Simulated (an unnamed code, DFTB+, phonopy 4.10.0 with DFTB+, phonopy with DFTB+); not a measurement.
# CdF2 (Fm-3m): a ladder of cost for phonons, part 4 of 4

What does a cheap method lose on the vibrations of CdF2 (Fm-3m)?

unnamed code; DFT LDA, scalar-relativistic, plane waves, PAW (first level; the others are named where they enter).

So far, highest frequency (cm⁻¹): step 5 (reference phonons by linear response, LDA) 406; step 7 (force constants by phonopy, DFTB+ GFN1-xTB) 285; step 11 (from forces to phonons, DFTB+ GFN1-xTB (own cell)) 266.

### Step 14. From forces to phonons, DFTB+ GFN2-xTB

Level of this step: GFN2-xTB tight binding, periodic (phonopy 4.10.0 with DFTB+).

File phonons.py:

```python
import numpy as np
import phonopy

ph = phonopy.load('phonopy_disp.yaml', produce_fc=False, is_nac=False)
f = np.load('forces.npy')
ph.forces = f - f.mean(axis=1, keepdims=True)
ph.produce_force_constants()
ph.symmetrize_force_constants()
ph.run_mesh([3, 3, 3], is_gamma_center=True)
m = ph.get_mesh_dict()
for q, w, x in zip(m['qpoints'], m['weights'], m['frequencies']):
    print('q', np.round(q, 4), 'weight', w, 'THz', np.round(x, 3))
ph.run_mesh([15, 15, 15], is_gamma_center=True)
ph.run_thermal_properties(temperatures=[100, 300], cutoff_frequency=0.05)
for t, F, S, C in zip(*ph.thermal_properties.thermal_properties):
    print(f'T {t:.0f} K  F {F:.3f} kJ/mol  S {S:.3f} J/K/mol  Cv {C:.3f} J/K/mol')
```

The run is started by

```bash
python phonons.py
```

Log:

```text
<dir> DeprecationWarning: get_mesh_dict() is deprecated. Use the mesh property to access the Mesh result object; its qpoints, weights, frequencies, eigenvectors, and group_velocities attributes replace the dict keys.
  m = ph.get_mesh_dict()
q [0. 0. 0.] weight 1 THz [-0.    -0.    -0.     4.253  4.253  4.253  8.233  8.233  8.233]
q [0.3333 0.     0.    ] weight 8 THz [1.774 1.774 3.036 5.552 5.552 6.816 7.402 7.402 7.758]
q [0.3333 0.3333 0.    ] weight 6 THz [1.443 1.443 3.442 3.578 3.578 4.39  8.585 8.585 8.692]
q [-0.3333  0.3333  0.    ] weight 12 THz [2.151 2.258 3.046 3.245 4.802 5.241 7.864 8.163 8.977]
T 100 K  F 7.556 kJ/mol  S 38.030 J/K/mol  Cv 46.927 J/K/mol
T 300 K  F -7.539 kJ/mol  S 104.945 J/K/mol  Cv 70.050 J/K/mol
```

Numbers from this step:

```
share of modes beyond 3i cm⁻¹ on the dense interpolated mesh       : 0
mean frequency                                                     : 168.5 cm⁻¹
Debye temperature (second moment)                                  : 351 K
logarithmic mean frequency                                         : 144.1 cm⁻¹
lowest frequency on the path                                       : 0 cm⁻¹
highest optical zone-centre mode (no LO-TO term)                   : 274.6 cm⁻¹
lowest optical zone-centre mode                                    : 141.9 cm⁻¹
lowest mode on the q mesh (acoustic ones at the zone centre apart) : 48.14 cm⁻¹
zero-point energy per atom                                         : 31.35 meV
heat capacity at 300 K                                             : 23.35 J/(mol atoms K)
vibrational entropy at 300 K                                       : 35.00 J/(mol atoms K)
```

No LO-TO term; unit eigenvectors of the mass-weighted matrix. Modes at Γ, with each element's share of the kinetic energy:

```
mode  frequency (cm⁻¹)  symmetry  Cd %  F %
   1               0.0       T1u    75   25
   2               0.0       T1u    75   25
   3               0.0       T1u    75   25
   4             141.9       T1u    25   75
   5             141.9       T1u    25   75
   6             141.9       T1u    25   75
   7             274.6       T2g     0  100
   8             274.6       T2g     0  100
   9             274.6       T2g     0  100
```

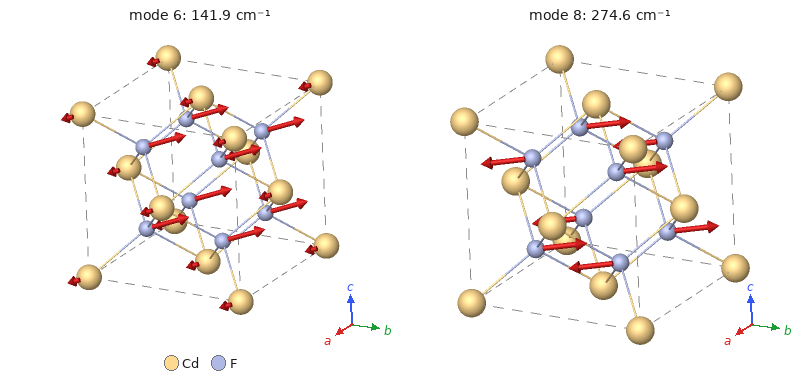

Displacement patterns of modes 6 and 8 at Γ; arrows are exaggerated. Some periodic images of atoms are drawn too.

Frequencies (cm⁻¹) at each irreducible wavevector; negative means imaginary. Frequencies by wavevector:

```
   q (fractions)  star  mode 1  mode 2  mode 3  mode 4  mode 5  mode 6  mode 7  mode 8  mode 9
           0 0 0     1       0       0       0   141.9   141.9   141.9   274.6   274.6   274.6
      0.3333 0 0     8   59.19   59.19   101.3   185.2   185.2   227.4   246.9   246.9   258.8
 0.3333 0.3333 0     6   48.14   48.14   114.8   119.3   119.3   146.4   286.4   286.4   289.9
-0.3333 0.3333 0    12   71.77   75.32   101.6   108.2   160.2   174.8   262.3   272.3   299.4
```

The highest mode goes from 406 cm⁻¹ in the first level to 310 cm⁻¹ in the same cell, which was relaxed with LDA and not with GFN2-xTB.

### Step 15. The two compared: unnamed-code LDA and DFTB+ GFN2-xTB

Modes are paired by rank here, not by symmetry.

Numbers from this step:

* root-mean-square difference: 68.22 cm⁻¹
* largest difference: 116.5 cm⁻¹

The 12 of 33 modes that differ most. Frequencies side by side:

```
q (reciprocal lattice)  mode  unnamed LDA (cm⁻¹)  DFTB+ GFN2-xTB (cm⁻¹)
                 0 0 0     4              236.9                  141.9
                 0 0 0     5              236.9                  141.9
                 0 0 0     6              236.9                  141.9
            0 0 0.3333     4                256                  185.2
            0 0 0.3333     5                256                  185.2
            0 0 0.3333     6              306.3                  227.4
            0 0 0.3333     9                371                  258.8
       0 0.3333 0.3333     9              406.4                  289.9
      0 0.3333 -0.3333     6              244.5                  174.8
      0 0.3333 -0.3333     7              338.4                  262.3
      0 0.3333 -0.3333     8              349.8                  272.3
      0 0.3333 -0.3333     9              399.8                  299.4
```

Differences on the mesh leave out the acoustic modes at Γ and count each listed wavevector once.

The largest difference on the solved modes is 116.5 cm⁻¹, 29 % of the first level's highest frequency, between 406 and 290 cm⁻¹ as paired by rank.

### Step 16. All levels side by side

Results are set side by side.

The reference's highest value is that of its solved modes. Ladder, by row:

```
                    level  volume (Å³/atom)  highest (cm⁻¹)  mean of the real modes (cm⁻¹)  deepest imaginary point, path included (cm⁻¹; 0: none)  zero-point energy (eV/cell)  CPU time (s)
              unnamed LDA             12.39           406.4                          231.5                                                       0                       0.1291          97.1
           DFTB+ GFN1-xTB             12.39           284.8                          139.5                                                  -108.9                            –             –
DFTB+ GFN1-xTB (own cell)             13.11           265.7                          127.9                                                  -108.5                            –             –
           DFTB+ GFN2-xTB             12.39           309.6                          168.5                                                       0                      0.09404             –
```

The highest mode spans 265.7 to 406.4 cm⁻¹ over the rows.

### Step 17. What came out

| Item | Value |
| --- | --- |
| space group after relaxation | Fm-3m |
| volume per atom | 12.4 Å³ |
| gap on the k-mesh | 2.99 eV |
| highest optical zone-centre mode (no LO-TO term) (first level) | 318.8 cm⁻¹ |
| lowest mode on the q mesh (acoustic ones at the zone centre apart) (first level) | 77.4 cm⁻¹ |
| zero-point energy per atom (first level) | 43.0 meV |
| heat capacity at 300 K (first level) | 22.2 J/(mol atoms K) |
| highest frequency, unnamed-code LDA | 406.4 cm⁻¹ |
| highest frequency, DFTB+ GFN1-xTB | 284.8 cm⁻¹ |
| highest frequency, DFTB+ GFN1-xTB (own cell) | 265.7 cm⁻¹ |
| highest frequency, DFTB+ GFN2-xTB | 309.6 cm⁻¹ |

In the first level's cell, DFTB+ GFN2-xTB misses unnamed-code LDA by 17 %, and DFTB+ GFN1-xTB, the farthest, misses it by 29 % of its highest frequency (root mean square). Each in its own relaxed cell, DFTB+ GFN1-xTB misses unnamed-code LDA by 33 % of its highest frequency (root mean square). With unnamed-code LDA, CdF2 is stable on the wavevectors solved, and its spectrum reaches 406 cm⁻¹. Imaginary modes count as negative numbers here; near zero a small change of the force constants moves a frequency far, so these shares overstate differences in soft modes and another measure could rank the levels otherwise. Where modes are paired by rank, a crossing of modes can hide larger changes than these shares show. On stability, DFTB+ GFN1-xTB and DFTB+ GFN1-xTB (own cell) disagree with the reference. No LO-TO term was added to the displaced-cell results, so polar modes near Γ lack their splitting. Fitted and semiempirical models are trusted only near the systems that they were fitted to. These are harmonic frequencies at zero temperature: anharmonic shifts and linewidths and thermal expansion are left out.

Wall times in the study that this comes from, which may hold more runs than are used here (CdF2), all on 2 threads of AMD EPYC 9R45 (Zen 5), shared host:

| program | run | level | atoms | k-mesh | cutoff | q-mesh | supercell | wall time |
| --- | --- | --- | --- | --- | --- | --- | --- | --- |
| unnamed code | SCF | LDA | 3 | 6×6×6 | 420 eV | – | – | 0.24 s |
| unnamed code | cell relaxation | LDA | 3 | 6×6×6 | 420 eV | – | – | 1.2 s |
| unnamed code | cell relaxation | LDA | 3 | 8×8×8 | 420 eV | – | – | 0.79 s |
| unnamed code | DFPT phonons | LDA | 3 | 9×9×9 | 420 eV | 3×3×3 | – | 50 s |

[Host names and launcher messages were left out of these logs when they were recorded.]

[Logs are printed without paths, hosts, clocks, repeated set-up lines and the standing remarks that a program may print on its own settings, such as how far it seeks lower states.]

[Hosts, paths, dates, database ids (printed as entryN), source tags and the programs' standing remarks are cut or masked in the printed files.]
